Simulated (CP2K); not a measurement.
# C3H8 (propane): SVWN5/def2-SVP

Aim: the vertical ionisation energy of C3H8 (propane) at SVWN5/def2-SVP, from 2 runs. 

The results are computed with CP2K 2026.2.

1 further run of the same task is left out (set aside as unsound or not needed).

**Experimental background.**

From NIST CCCBDB, for the gas: dipole moment 0.08 D.

The results are compared with them further down.

## Step 1: The structure to begin with

C3H8 has 11 atoms, charge 0, and is taken as a singlet. As SMILES, `CCC`. The shape is that of a PBE0-D4/def2-TZVP optimisation.

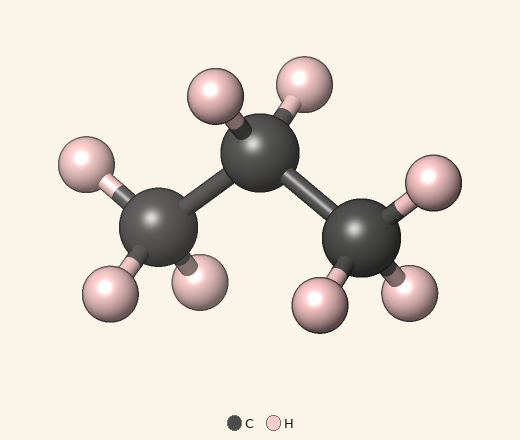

The structure, seen from a chosen angle (carbon dark grey, hydrogen pink).

## Step 2: A single-point energy at SVWN5/def2-SVP

molecule.inp reads:

```
&GLOBAL
    PROJECT_NAME molecule
    RUN_TYPE ENERGY
    PRINT_LEVEL MEDIUM
&END

&FORCE_EVAL
    METHOD Quickstep
    &DFT
        BASIS_SET_FILE_NAME ./def2_svp.basis
        POTENTIAL_FILE_NAME POTENTIAL
        &QS
            METHOD GAPW
            EPS_DEFAULT 1.0E-10
        &END
        # real-space grids
        &MGRID
            CUTOFF 280
            REL_CUTOFF 50
            NGRIDS 4
        &END
        # cluster boundary conditions
        &POISSON
            PERIODIC NONE
            POISSON_SOLVER MULTIPOLE
        &END
        # SCF settings
        &SCF
            SCF_GUESS ATOMIC
            EPS_SCF 1.0E-07
            MAX_SCF 100
            ADDED_MOS 10
            &DIAGONALIZATION
                ALGORITHM STANDARD
            &END
            &MIXING
                METHOD PULAY_MIXING
                ALPHA 0.4
                NBUFFER 8
            &END
        &END
        # exchange and correlation
        &XC
            &XC_FUNCTIONAL
                &LDA_X
                &END
                &LDA_C_VWN
                &END
            &END
        &END
        &PRINT
            &MOMENTS
                PERIODIC F
                REFERENCE COM
                MAX_MOMENT 1
            &END
            &MO ON
                ENERGIES T
                OCCUPATION_NUMBERS T
                NDIGITS 6
                &EACH
                    QS_SCF 0
                &END
                ADD_LAST NUMERIC
            &END
            &LOWDIN ON
            &END
            &HIRSHFELD OFF
            &END
        &END
    &END
    &SUBSYS
        # box in angstrom
        &CELL
            ABC 10.3 10.2 9.6
            PERIODIC NONE
        &END
        &COORD
            C     -0.832500     0.724300    -0.658500
            C     -0.124000     0.185100     0.572600
            C      0.924300    -0.861400     0.234500
            H     -1.340400    -0.077400    -1.202300
            H     -0.122300     1.189000    -1.348600
            H     -1.581700     1.475200    -0.396800
            H      0.347000     1.012100     1.114700
            H     -0.861000    -0.244700     1.259400
            H      1.423000    -1.237800     1.130800
            H      1.692700    -0.448800    -0.425700
            H      0.475000    -1.715700    -0.280200
        &END
        &TOPOLOGY
            &CENTER_COORDINATES
            &END
        &END
        &KIND C
            BASIS_SET def2-SVP
            POTENTIAL ALL
            LEBEDEV_GRID 194
            RADIAL_GRID 100
        &END
        &KIND H
            BASIS_SET def2-SVP
            POTENTIAL ALL
            LEBEDEV_GRID 194
            RADIAL_GRID 100
        &END
    &END
&END
```

The run is started by

```
$ OMP_NUM_THREADS=1 cp2k.psmp molecule.inp > molecule.out
```

Log, shortened:

```text
CP2K| version string:                                       CP2K version 2026.2
[...]
 GLOBAL| Method name                                                        CP2K
[...]
 GLOBAL| Run type                                                         ENERGY
[...]
 DFT| Spin restricted Kohn-Sham (RKS) calculation                            RKS
 DFT| Multiplicity                                                             1
[...]
 DFT| Charge                                                                   0
[...]
 FUNCTIONAL| LDA_X:
[...]
 FUNCTIONAL| LDA_C_VWN:
[...]
 QS| Method:                                                                GAPW
[...]
 QS| Density cutoff [a.u.]:                                                140.0
[...]
 QS| Relative density cutoff [a.u.]:                                        25.0
[...]
                             - Atoms:                                         11
[...]
                             - Spherical basis functions:                     82
[...]
 Number of electrons:                                                         26
[...]
     1 NoMix/Diag. 0.40E+00    0.4     0.54752989      -118.2003972780 -1.18E+02
[...]
    19 Pulay/Diag. 0.40E+00    0.5     0.00000003      -117.8917853633  5.31E-09
  *** SCF run converged in    19 steps ***
[...]
  Overlap energy of the core charge distribution:               0.00000649823934
  Self energy of the core charge distribution:                -98.62203152810876
  Core Hamiltonian energy:                                    -17.86713950604575
  Hartree energy:                                              40.10481049508920
  Exchange-correlation energy:                                 -8.76134571926066
[...]
                     Mulliken Population Analysis
 #  Atom  Element  Kind  Atomic population                           Net charge
       1     C        1          6.147011                             -0.147011
       2     C        1          6.139704                             -0.139704
       3     C        1          6.147092                             -0.147092
       4     H        2          0.946279                              0.053721
       5     H        2          0.946263                              0.053737
       6     H        2          0.943241                              0.056759
       7     H        2          0.947341                              0.052659
       8     H        2          0.947309                              0.052691
       9     H        2          0.943182                              0.056818
      10     H        2          0.946289                              0.053711
      11     H        2          0.946289                              0.053711
 # Total charge                             26.000000                 -0.000000
[...]
  Dipole moment [Debye]
    X= -0.1280473E-01 Y=  0.1900690E-01 Z=  0.5873246E-01  Total=      0.0630454
 ENERGY| Total FORCE_EVAL ( QS ) energy [hartree]           -117.891785363316700
[...]
```

It took 11 s on 1 thread of Arm Neoverse V2, shared host; peak memory 0.86 GiB.

## Step 3: The doublet cation at the same level

mol.inp reads:

```
&GLOBAL
   PROJECT mol
   RUN_TYPE ENERGY
   PRINT_LEVEL MEDIUM
&END GLOBAL

&FORCE_EVAL
   METHOD QS
   &DFT
      BASIS_SET_FILE_NAME ./def2_svp.basis
      POTENTIAL_FILE_NAME POTENTIAL
      CHARGE 1
      MULTIPLICITY 2
      SPIN_POLARIZED T
      &QS
         METHOD GAPW
         EPS_DEFAULT 1.0E-10
      &END QS
      &MGRID
         CUTOFF 280
         REL_CUTOFF 50
         NGRIDS 4
      &END MGRID
      &POISSON
         PERIODIC NONE
         POISSON_SOLVER MULTIPOLE
      &END POISSON
      &SCF
         SCF_GUESS ATOMIC
         EPS_SCF 1.0E-06
         MAX_SCF 50
         &OT
            MINIMIZER DIIS
            PRECONDITIONER FULL_ALL
         &END OT
         &OUTER_SCF
            EPS_SCF 1.0E-06
            MAX_SCF 8
         &END OUTER_SCF
      &END SCF
      &XC
         &XC_FUNCTIONAL
            &LDA_X
            &END LDA_X
            &LDA_C_VWN
            &END LDA_C_VWN
         &END XC_FUNCTIONAL
      &END XC
      &PRINT
         &MOMENTS
            PERIODIC F
            REFERENCE COM
            MAX_MOMENT 1
         &END MOMENTS
         &MO_CUBES
            NLUMO 3
            NHOMO -1
            WRITE_CUBE F
         &END MO_CUBES
         &LOWDIN ON
         &END LOWDIN
         &HIRSHFELD OFF
         &END HIRSHFELD
         &MO_MOLDEN ON
            NDIGITS 8
            NLUMO 3
         &END MO_MOLDEN
      &END PRINT
   &END DFT
   &SUBSYS
      &CELL
         ABC 10.3 10.2 9.6
         PERIODIC NONE
      &END CELL
      &COORD
         C     -0.832500     0.724300    -0.658500
         C     -0.124000     0.185100     0.572600
         C      0.924300    -0.861400     0.234500
         H     -1.340400    -0.077400    -1.202300
         H     -0.122300     1.189000    -1.348600
         H     -1.581700     1.475200    -0.396800
         H      0.347000     1.012100     1.114700
         H     -0.861000    -0.244700     1.259400
         H      1.423000    -1.237800     1.130800
         H      1.692700    -0.448800    -0.425700
         H      0.475000    -1.715700    -0.280200
      &END COORD
      &TOPOLOGY
         &CENTER_COORDINATES
         &END CENTER_COORDINATES
      &END TOPOLOGY
      &KIND C
         BASIS_SET def2-SVP
         POTENTIAL ALL
         LEBEDEV_GRID 194
         RADIAL_GRID 100
      &END KIND
      &KIND H
         BASIS_SET def2-SVP
         POTENTIAL ALL
         LEBEDEV_GRID 194
         RADIAL_GRID 100
      &END KIND
   &END SUBSYS
&END FORCE_EVAL
```

The run is started by

```
$ OMP_NUM_THREADS=1 cp2k.psmp mol.inp > mol.out
```

Log, shortened:

```text
CP2K| version string:                                       CP2K version 2026.2
[...]
 GLOBAL| Method name                                                        CP2K
[...]
 GLOBAL| Run type                                                         ENERGY
[...]
 DFT| Spin unrestricted (spin-polarized) Kohn-Sham calculation               UKS
 DFT| Multiplicity                                                             2
[...]
 DFT| Charge                                                                   1
[...]
 FUNCTIONAL| LDA_X:
[...]
 FUNCTIONAL| LDA_C_VWN:
[...]
 QS| Method:                                                                GAPW
[...]
 QS| Density cutoff [a.u.]:                                                140.0
[...]
 QS| Relative density cutoff [a.u.]:                                        25.0
[...]
                             - Atoms:                                         11
[...]
                             - Spherical basis functions:                     82
[...]
 Number of electrons:                                                         13
[...]
     1 OT DIIS     0.15E+00    0.7     0.22826832      -108.2500009695 -1.08E+02
[...]
    17 OT DIIS     0.15E+00    0.8     0.00000099      -117.4875778356 -2.73E-09
  *** SCF run converged in    17 steps ***
[...]
  Overlap energy of the core charge distribution:               0.00000649823934
  Self energy of the core charge distribution:                -98.62203152810876
  Core Hamiltonian energy:                                    -18.19641195465636
  Hartree energy:                                              40.46824871597317
  Exchange-correlation energy:                                 -8.41491090295828
[...]
 WARNING : did not converge in ot_eigensolver
 number of iterations          299  exceeded maximum
 current gradient / target gradient   1.3812059521292830E-004  /    1.0000000000000001E-005
[...]
 WARNING : did not converge in ot_eigensolver
 number of iterations          299  exceeded maximum
 current gradient / target gradient   6.1553820080240490E-005  /    1.0000000000000001E-005
[...]
  Dipole moment [Debye]
    X= -0.3342866E-01 Y=  0.4990316E-01 Z=  0.1544167E+00  Total=      0.1656874
[...]
 HOMO - LUMO gap [eV] :    0.123309
 ENERGY| Total FORCE_EVAL ( QS ) energy [hartree]           -117.487577835603361
[...]
```

Wall time 58 s (1 thread of Arm Neoverse V2, shared host); peak memory 0.58 GiB.

## Step 4: Results

At SVWN5/def2-SVP:

```
                                          quantity          value
                        singlet C3H8: total energy  -117.89179 Eh
                       singlet C3H8: dipole moment         0.06 D
                         singlet C3H8: HOMO energy       -7.58 eV
                         singlet C3H8: LUMO energy        0.98 eV
                       singlet C3H8: HOMO–LUMO gap        8.55 eV
                      doublet cation: total energy  -117.48758 Eh
doublet cation: HOMO energy (highest over α and β)      -14.55 eV
 doublet cation: LUMO energy (lowest over α and β)      -14.42 eV
                              doublet cation: ⟨S²⟩          0.751
vertical ionisation energy (to the doublet cation)      10.999 eV
```

In words: The vertical ionisation energy comes to 11.00 eV (1061 kJ/mol). −ε(HOMO) before ionisation, 7.58 eV, is 3.42 eV below this ionisation energy. At SVWN5/def2-SVP: Experiment gives 0.08 D for the dipole moment (NIST CCCBDB), so the computed value is 0.02 D (21 %) too low.
